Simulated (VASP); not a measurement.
# What spin-orbit coupling changes in Mo2N, part 3 of 4

Aim: run bands, DOS and a relaxation of Mo2N twice, without and with spin-orbit coupling. All runs use LDA. Left out of this account: 1 further run (self-consistent run: a reference on another mesh). The start is a cell from a database of measured crystal structures.

VASP 6.6.1, plane waves and PAW; the level of theory is named at each step.

Still holding for the runs below: This run has no spin polarisation, although Mo can carry a moment.

So far. Step 3 (Band structure (LDA + SOC)): There is no gap at this level. Without the coupling there was no gap either. The run took 5.2 times the core time, with 80 spinor bands against 50. Step 4 (Density of states (LDA)): Of the states within 0.3 eV of the Fermi level, the largest shares in the PAW spheres are Mo d 79 %. The rest lies in smaller channels or between the spheres.

## (5) Total and projected DOS (LDA + SOC)

This step: LDA, spin-orbit coupling, no spin polarisation; plane waves and PAW (Mo_sv, N) (VASP 6.6.1).

Here the states are counted by energy and projected on the atoms.

Input file INCAR:

```
SYSTEM = Mo2N
PREC = Accurate
ENCUT = 520
EDIFF = 1E-06
NELM = 100
ISMEAR = -5
SIGMA = 0.05
LREAL = .FALSE.
ALGO = Normal
GGA = CA
LNONCOLLINEAR = .TRUE.
MAGMOM = 0 0 0 0 0 0 0 0 0 0 0 0 0 0 0 0 0 0
NBANDS = 80
GGA_COMPAT = .FALSE.
LASPH = .TRUE.
LSORBIT = .TRUE.
LMAXMIX = 4
LORBIT = 11
LWAVE = .FALSE.
LCHARG = .FALSE.
KPAR = 4
NEDOS = 2001
```

Input file POSCAR:

```
Mo2N
1.0
   -2.1000000000      2.1000000000      4.0000000000
    2.1000000000     -2.1000000000      4.0000000000
    2.1000000000      2.1000000000     -4.0000000000
Mo N
4 2
Direct
    0.2580000000      0.2580000000      0.0000000000
    0.0080000000      0.5080000000      0.5000000000
    0.4920000000      0.9920000000      0.5000000000
    0.7420000000      0.7420000000      0.0000000000
    0.0000000000      0.0000000000      0.0000000000
    0.7500000000      0.2500000000      0.5000000000
```

Input file KPOINTS:

```
Automatic mesh
0
Gamma
9 9 9
0 0 0
```

Potentials, in the order of the species: Mo_sv and N (LDA family, release 64).

Run with:

```bash
mpirun -np 4 vasp_ncl
```

Log:

```text
[... set-up lines as in an earlier step ...]
 entering main loop
       N       E                     dE             d eps       ncg     rms          rms(c)
DAV:   1     0.877779150408E+03    0.87778E+03   -0.39610E+04 12008   0.176E+03
DAV:   2    -0.221189822034E+02   -0.89990E+03   -0.87677E+03 12608   0.568E+02
DAV:   3    -0.761234636384E+02   -0.54004E+02   -0.52625E+02 16016   0.130E+02
DAV:   4    -0.774705753842E+02   -0.13471E+01   -0.13302E+01 14352   0.165E+01
DAV:   5    -0.774977954629E+02   -0.27220E-01   -0.27139E-01 14280   0.219E+00    0.533E+01
DAV:   6    -0.705101161261E+02    0.69877E+01   -0.48636E+01 14512   0.347E+01    0.143E+01
DAV:   7    -0.699445497267E+02    0.56557E+00   -0.33578E+00 14008   0.948E+00    0.979E+00
DAV:   8    -0.698843571679E+02    0.60193E-01   -0.51582E-01 13488   0.381E+00    0.119E+00
DAV:   9    -0.698669455819E+02    0.17412E-01   -0.82843E-02 14352   0.136E+00    0.736E-01
DAV:  10    -0.698667563029E+02    0.18928E-03   -0.77854E-03 14856   0.531E-01    0.310E-01
DAV:  11    -0.698661677190E+02    0.58858E-03   -0.46589E-03 15032   0.292E-01    0.503E-02
DAV:  12    -0.698661476488E+02    0.20070E-04   -0.18665E-04 13752   0.683E-02    0.258E-02
DAV:  13    -0.698661557601E+02   -0.81114E-05   -0.13139E-05 14056   0.247E-02    0.659E-03
DAV:  14    -0.698661527113E+02    0.30489E-05   -0.15003E-06 10208   0.795E-03    0.244E-03
DAV:  15    -0.698661519007E+02    0.81053E-06   -0.46945E-07  7656   0.360E-03
   1 F= -.69866152E+02 E0= -.69866152E+02  d E =0.000000E+00  mag=     0.0000     0.0000    -0.0000
 [... a notice as in an earlier step ...]
```

Run time: 6.6 min. Hardware: 4 MPI ranks of Intel Xeon Platinum 8175M at 2.50GHz (Skylake/Cascade Lake), shared host; peak memory 3.1 GiB; 26 min of CPU time.

OUTCAR, selected parts (step 5):

```text
   NELECT =      66.0000    total number of electrons

 E-fermi :  13.1646

 k-point     1 :       0.0000    0.0000    0.0000
  band No.  band energies     occupation
    ...
     66      12.4364      1.00000
     67      12.5571      1.01620
     68      12.5571      1.01620
     69      12.8711      0.91994
     70      12.8711      0.91993
     71      13.4138      0.00000
     72      13.4138      0.00000
     73      14.9363      0.00000
     74      14.9363      0.00000
     75      15.3989      0.00000
    ...

  Total       -1.2738834     -1.2738834     -1.2700762      0.0000000      0.0000000      0.0000000
  in kB      -28.9255536    -28.9255536    -28.8391056      0.0000000      0.0000000      0.0000000
  external PRESSURE =     -28.8967376 kB  Pullay stress =       0.0000000 kB

 POSITION                                       TOTAL-FORCE (eV/Angst)
 -----------------------------------------------------------------------------------
      0.00000      0.00000      2.06400         0.000000     -0.000000      0.171011
      2.10000      0.00000      0.06400        -0.000000      0.000000      0.171011
      2.10000      0.00000      3.93600        -0.000000      0.000000     -0.171011
      0.00000      0.00000      5.93600         0.000000     -0.000000     -0.171011
      0.00000      0.00000      0.00000        -0.000000     -0.000000     -0.000000
     -0.00000      2.10000      2.00000        -0.000000     -0.000000     -0.000000
 -----------------------------------------------------------------------------------
    total drift:                                0.000000     -0.000000      0.000000

  FREE ENERGIE OF THE ION-ELECTRON SYSTEM (eV)
  ---------------------------------------------------
  free  energy   TOTEN  =       -69.8661519007 eV

  energy  without entropy=      -69.8661519007  energy(sigma->0) =      -69.86615190

 Spin-Orbit-Coupling matrix elements
 Ion:    1  E_soc:     -0.2056937
 Ion:    2  E_soc:     -0.2056937
 Ion:    3  E_soc:     -0.2056937
 Ion:    4  E_soc:     -0.2056937
 Ion:    5  E_soc:     -0.0002090
 Ion:    6  E_soc:     -0.0002090

 magnetization (x)
# of ion       s       p       d       tot
------------------------------------------
    1        0.000  -0.000  -0.000  -0.000
    2       -0.000  -0.000  -0.000  -0.000
    3        0.000  -0.000  -0.000  -0.000
    4       -0.000  -0.000  -0.000  -0.000
    5        0.000  -0.000   0.000  -0.000
    6        0.000  -0.000   0.000  -0.000
--------------------------------------------------
tot          0.000  -0.000  -0.000  -0.000

 magnetization (y)
# of ion       s       p       d       tot
------------------------------------------
    1        0.000   0.000   0.000   0.000
    2       -0.000   0.000   0.000   0.000
    3        0.000   0.000   0.000   0.000
    4        0.000   0.000   0.000   0.000
    5       -0.000   0.000   0.000  -0.000
    6       -0.000   0.000   0.000  -0.000
--------------------------------------------------
tot         -0.000   0.000   0.000   0.000

 magnetization (z)
# of ion       s       p       d       tot
------------------------------------------
    1       -0.000   0.000   0.000   0.000
    2        0.000  -0.000   0.000   0.000
    3        0.000   0.000   0.000   0.000
    4       -0.000  -0.000   0.000   0.000
    5        0.000   0.000   0.000   0.000
    6       -0.000   0.000   0.000  -0.000
--------------------------------------------------
tot          0.000   0.000   0.000   0.000

[... 9 parts as in an earlier step ...]

[... 8 further parts left out ...]
```

Numbers from this step:

* SCF cycles: 15
* bands: 80
* free energy (TOTEN): -69.8662 eV
* pressure: -2.890 GPa
* DOS at the Fermi level: 4.398 states/eV/cell

On-site spin-orbit energy by atom:

```
atom  on-site spin-orbit energy (eV)
 Mo1                          -0.206
 Mo2                          -0.206
 Mo3                          -0.206
 Mo4                          -0.206
  N5                           0.000
  N6                           0.000
```

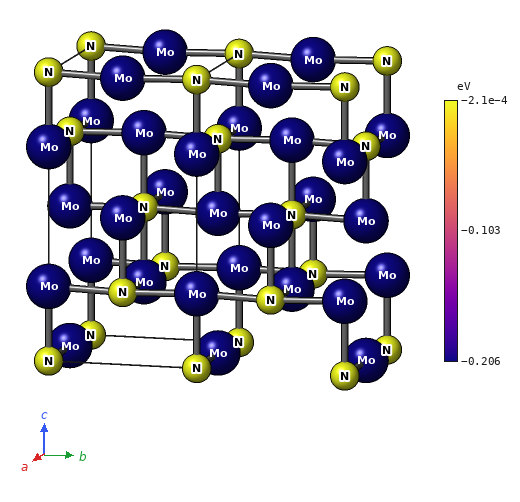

Atoms coloured by on-site spin-orbit energy. 1×2×1 conventional cells are drawn. Some periodic images of atoms are drawn too.

The density of states has structure finer than the step of the table below, so its rows give means over 1 eV, whole bins alone (the curve runs from -12.0 to 1.62 eV). Peaks (eV: height): total -7.3: 6.85, -2.9: 6.24, -2.6: 6.30, 1.3: 7.47; Mo d -2.9: 4.34, -2.6: 4.30, 0.5: 4.44, 1.3: 6.21; N p -7.3: 2.49, -6.6: 2.10; Mo p -7.3: 0.267, -6.6: 0.340, -2.1: 0.257, -1.5: 0.222; Mo s -8.3: 0.443, -3.8: 0.275, -2.6: 0.156, 1.3: 0.0682.

States under -12.0 eV and over 1.6 eV are left out. Table of density of states by energy, zero at the Fermi level; means over each step; values in states/eV/cell:

```
energy (eV)  total   Mo d     N p    Mo p    Mo s
        -10      0      0       0       0       0
         -9  0.656  0.184   0.200  0.0121  0.0840
         -8   3.39  0.948    1.13   0.103   0.328
         -7   5.06   1.64    1.84   0.219   0.177
         -6   2.68  0.791   0.965   0.172  0.0369
         -5  0.761  0.394  0.0884  0.0247  0.0420
         -4   3.76   2.17   0.172   0.140   0.214
         -3   4.76   3.12   0.211   0.166   0.124
         -2   4.38   2.94   0.206   0.183  0.0832
         -1   2.72   2.02   0.114  0.0803  0.0300
          0   3.95   3.11   0.194  0.0719  0.0253
          1   5.19   4.26   0.264  0.0689  0.0436
```

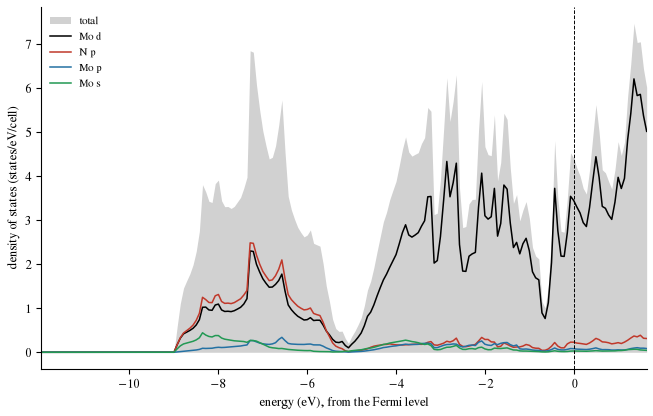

Density of states against energy.

Force by atom:

```csv
atom,x (eV/Å),y (eV/Å),z (eV/Å),size
Mo1,0.000,0.000,0.171,0.171
Mo2,0.000,0.000,0.171,0.171
Mo3,0.000,0.000,-0.171,0.171
Mo4,0.000,0.000,-0.171,0.171
N5,0.000,0.000,0.000,0.000
N6,0.000,0.000,0.000,0.000
```

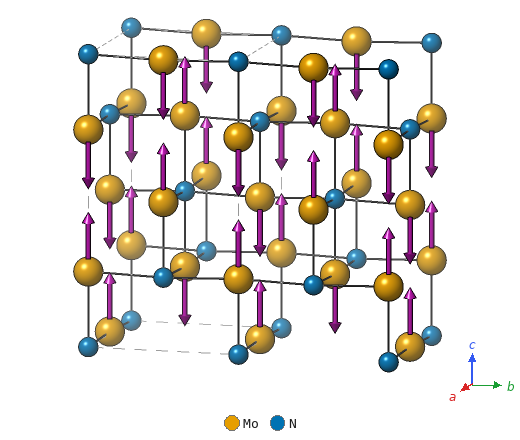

Force as arrows, the longest 0.171 eV/Å. 1×2×1 conventional cells are drawn. Some periodic images of atoms are drawn too.

The DOS at the Fermi level goes from 4.43 to 4.40 states/eV/cell, a number that is sensitive to the mesh. The run took 4.9 times the core time, with 80 spinor bands against 50. Of the states within 0.3 eV of the Fermi level, the largest shares in the PAW spheres are Mo d 79 %. The rest lies in smaller channels or between the spheres.

## (6) Full relaxation (LDA)

This step: LDA, no spin polarisation; plane waves and PAW (Mo_sv, N) (VASP 6.6.1).

Last, the cell itself: ISIF = 3 frees volume, shape and positions, first without the coupling.

Input file INCAR:

```
SYSTEM = Mo2N
PREC = Accurate
ENCUT = 520
EDIFF = 1E-06
NELM = 100
ISMEAR = -1
SIGMA = 0.05
LREAL = .FALSE.
ALGO = Normal
GGA = CA
NBANDS = 40
LASPH = .TRUE.
LORBIT = 11
LWAVE = .FALSE.
LCHARG = .FALSE.
KPAR = 4
IBRION = 2
NSW = 60
ISIF = 3
EDIFFG = -0.01
```

POSCAR is that of step 5.

KPOINTS is that of step 5.

Run with:

```bash
mpirun -np 4 vasp_std
```

Log:

```text
[... set-up lines as in an earlier step ...]
 entering main loop
       N       E                     dE             d eps       ncg     rms          rms(c)
DAV:   1     0.828386947563E+03    0.82839E+03   -0.40057E+04  6000   0.175E+03
DAV:   2    -0.315689781785E+02   -0.85996E+03   -0.83777E+03  6520   0.556E+02
DAV:   3    -0.762830171795E+02   -0.44714E+02   -0.43702E+02  8040   0.118E+02
DAV:   4    -0.770864590493E+02   -0.80344E+00   -0.80058E+00  6840   0.139E+01
DAV:   5    -0.771021146449E+02   -0.15656E-01   -0.15648E-01  7520   0.171E+00    0.520E+01
DAV:   6    -0.701300226606E+02    0.69721E+01   -0.49141E+01  7600   0.346E+01    0.138E+01
DAV:   7    -0.695484055504E+02    0.58162E+00   -0.32919E+00  7104   0.919E+00    0.939E+00
DAV:   8    -0.694853390945E+02    0.63066E-01   -0.47154E-01  6832   0.366E+00    0.886E-01
DAV:   9    -0.694742694703E+02    0.11070E-01   -0.13596E-01  7544   0.168E+00    0.668E-01
DAV:  10    -0.694709636484E+02    0.33058E-02   -0.25864E-02  7264   0.761E-01    0.937E-02
DAV:  11    -0.694708820565E+02    0.81592E-04   -0.12542E-03  7248   0.176E-01    0.325E-02
DAV:  12    -0.694708863571E+02   -0.43006E-05   -0.55539E-05  6968   0.451E-02    0.113E-02
DAV:  13    -0.694708860452E+02    0.31186E-06   -0.13557E-05  6296   0.175E-02    0.589E-03
DAV:  14    -0.694708856027E+02    0.44253E-06   -0.19110E-06  4664   0.685E-03
   1 F= -.69470886E+02 E0= -.69454191E+02  d E =-.694709E+02
 curvature:   0.00 expect dE= 0.000E+00 dE for cont linesearch  0.000E+00
 trial: gam= 0.00000 g(F)=  0.544E-02 g(S)=  0.403E-01 ort = 0.000E+00 (trialstep = 0.100E+01)
 search vector abs. value=  0.458E-01
 bond charge predicted
       N       E                     dE             d eps       ncg     rms          rms(c)
DAV:   1    -0.701539836023E+02   -0.68310E+00   -0.22916E+01  6000   0.392E+01    0.117E+01
DAV:   2    -0.695036440363E+02    0.65034E+00   -0.20625E+00  6032   0.104E+01    0.194E+00
DAV:   3    -0.694408480493E+02    0.62796E-01   -0.27719E-01  6648   0.328E+00    0.117E+00
DAV:   4    -0.694430935172E+02   -0.22455E-02   -0.96872E-03  7592   0.659E-01    0.880E-01
DAV:   5    -0.694450774141E+02   -0.19839E-02   -0.31472E-03  6552   0.356E-01    0.123E-01
DAV:   6    -0.694450368104E+02    0.40604E-04   -0.61696E-04  7464   0.123E-01    0.293E-02
DAV:   7    -0.694450255654E+02    0.11245E-04   -0.60126E-05  6984   0.443E-02    0.108E-02
DAV:   8    -0.694450252077E+02    0.35773E-06   -0.52767E-06  5672   0.120E-02
   2 F= -.69445025E+02 E0= -.69428956E+02  d E =0.258604E-01
[...]
3 F= -.69478337E+02 E0= -.69461847E+02  d E =-.745103E-02
[...]
4 F= -.69482547E+02 E0= -.69465641E+02  d E =-.421049E-02
[...]
5 F= -.69483007E+02 E0= -.69465898E+02  d E =-.467031E-02
[...]
6 F= -.69485069E+02 E0= -.69467597E+02  d E =-.206255E-02
 trial-energy change:   -0.002063  1 .order   -0.002087   -0.003888   -0.000286
 step:   1.0231(harm=  1.0196)  dis= 0.00530  next Energy=   -69.485081 (dE=-0.207E-02)
 bond charge predicted
       N       E                     dE             d eps       ncg     rms          rms(c)
DAV:   1    -0.694852103790E+02   -0.14088E-03   -0.11490E-02  6000   0.874E-01    0.757E-02
DAV:   2    -0.694851143070E+02    0.96072E-04   -0.39604E-04  6584   0.147E-01    0.359E-02
DAV:   3    -0.694850812805E+02    0.33026E-04   -0.72627E-05  7272   0.567E-02    0.713E-03
DAV:   4    -0.694850811742E+02    0.10627E-06   -0.36025E-06  5368   0.129E-02
   7 F= -.69485081E+02 E0= -.69467579E+02  d E =-.207423E-02
 curvature:  -0.84 expect dE=-0.155E-04 dE for cont linesearch -0.638E-09
 trial: gam=-0.00485 g(F)=  0.726E-06 g(S)=  0.176E-04 ort = 0.227E-05 (trialstep = 0.960E+00)
 search vector abs. value=  0.185E-04
 reached required accuracy - stopping structural energy minimisation
```

Elapsed: 4.6 min, on 4 MPI ranks; peak memory 1.3 GiB.

Parts of OUTCAR (step 6):

```text
   k-points           NKPTS =     75   k-points in BZ     NKDIM =     75   number of bands    NBANDS=     40

   NELECT =      66.0000    total number of electrons

 E-fermi :  13.3729

 k-point     1 :       0.0000    0.0000    0.0000
  band No.  band energies     occupation
    ...
     31      12.4136      2.00000
     32      12.4136      2.00000
     33      12.7580      1.99999
     34      12.7580      1.99999
     35      13.0050      1.99873
     36      13.6709      0.00515
     37      15.1719      0.00000
     38      15.9113      0.00000
     39      15.9121      0.00000
     40      16.0727      0.00000

  Total       -0.0254668     -0.0254668     -0.0299670      0.0000000      0.0000000      0.0000000
  in kB       -0.5848975     -0.5848975     -0.6882555      0.0000000      0.0000000      0.0000000
  external PRESSURE =      -0.6193502 kB  Pullay stress =       0.0000000 kB

 POSITION                                       TOTAL-FORCE (eV/Angst)
 -----------------------------------------------------------------------------------
      0.00000      0.00000      2.06553        -0.000000     -0.000000     -0.001940
      2.09772      0.00000      0.08390         0.000000      0.000000     -0.001940
      2.09772      0.00000      3.87935        -0.000000     -0.000000      0.001940
      0.00000      0.00000      5.86097        -0.000000     -0.000000      0.001940
      0.00000      0.00000      0.00000         0.000000      0.000000     -0.000000
      0.00000      2.09772      1.98162         0.000000      0.000000      0.000000
 -----------------------------------------------------------------------------------
    total drift:                                0.000000      0.000000     -0.000000

  FREE ENERGIE OF THE ION-ELECTRON SYSTEM (eV)
  ---------------------------------------------------
  free  energy   TOTEN  =       -69.4850811742 eV

  energy  without entropy=      -69.4500760694  energy(sigma->0) =      -69.46757862

 reached required accuracy - stopping structural energy minimisation

[... 7 parts as in an earlier step ...]

[... 9 further parts left out ...]
```

The run keeps the 16 symmetry operations of its start, so it cannot find a distortion of lower symmetry.

Relaxation path:

| step | energy less that of the first step (eV) | largest force (eV/Å) | pressure (GPa) | volume (Å³) |
| --- | --- | --- | --- | --- |
| 1 | 0.0000 | 0.1679 | -2.93 | 70.56 |
| 2 | 0.0259 | 0.2101 | 7.87 | 68.38 |
| 3 | -0.0075 | 0.1839 | 0.40 | 69.86 |
| 4 | -0.0117 | 0.0512 | 0.06 | 69.83 |
| 5 | -0.0121 | 0.0117 | -0.05 | 69.81 |
| 6 | -0.0142 | 0.0030 | -0.07 | 69.76 |
| 7 | -0.0142 | 0.0019 | -0.06 | 69.76 |

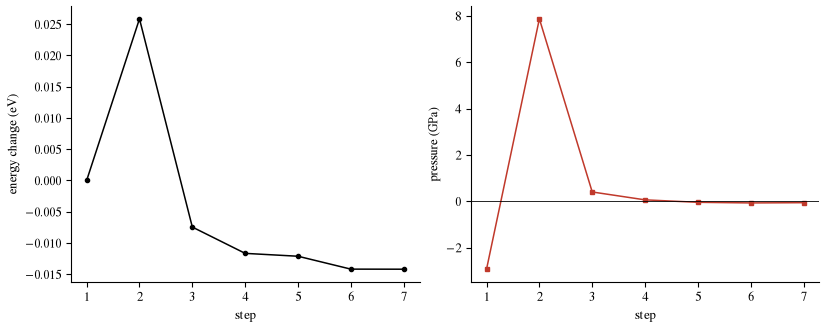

Energy and pressure along the relaxation.

```
conventional cell, symmetrised  before  after  change
                         a (Å)   4.200  4.195  -0.1 %
                         b (Å)   4.200  4.195  -0.1 %
                         c (Å)   8.000  7.926  -0.9 %
              volume (Å³/atom)   11.76  11.63  -1.1 %
```

The atoms that moved most (Å, as changes of fractional coordinates times the final cell):

```
atom     dx     dy      dz  length
 Mo1  0.000  0.000   0.020   0.020
 Mo3  0.000  0.000  -0.020   0.020
 Mo4  0.000  0.000  -0.020   0.020
 Mo2  0.000  0.000   0.020   0.020
```

Final coordinates:

```xyz
6
Lattice="-2.0977 2.0977 3.9632 2.0977 -2.0977 3.9632 2.0977 2.0977 -3.9632" Properties=species:S:1:pos:R:3 pbc="T T T"
Mo    0.0000    0.0000    2.0655
Mo    2.0977    0.0000    0.0839
Mo    2.0977    0.0000    3.8793
Mo    0.0000    0.0000    5.8610
N     0.0000    0.0000    0.0000
N     0.0000    2.0977    1.9816
```

Numbers from this step:

```
bands                           : 40
free energy (TOTEN)             : -69.4851 eV
energy at zero smearing         : -69.4676 eV
Fermi energy                    : 13.37 eV
pressure                        : -0.06194 GPa
SCF cycles over all ionic steps : 54
```

It ends with a largest force of 0.002 eV/Å and a pressure of -0.06 GPa.

(Continued in part 4 of 4.)

[Lines on the potential files, build, host, timing and source positions are cut from VASP's logs without a mark.]

[Logs are printed without paths, hosts, clocks, repeated set-up lines and the standing remarks that a program may print on its own settings, such as how far it seeks lower states.]

[Hosts, paths, dates, database ids (printed as entryN), source tags and the programs' standing remarks are cut or masked in the printed files.]

[A measured line is paired with the nearest computed mode of its activity, which favours agreement.]

[In band tables of VASP the shares of atoms and orbitals are scaled to a sum of 1 inside the atoms' spheres.]
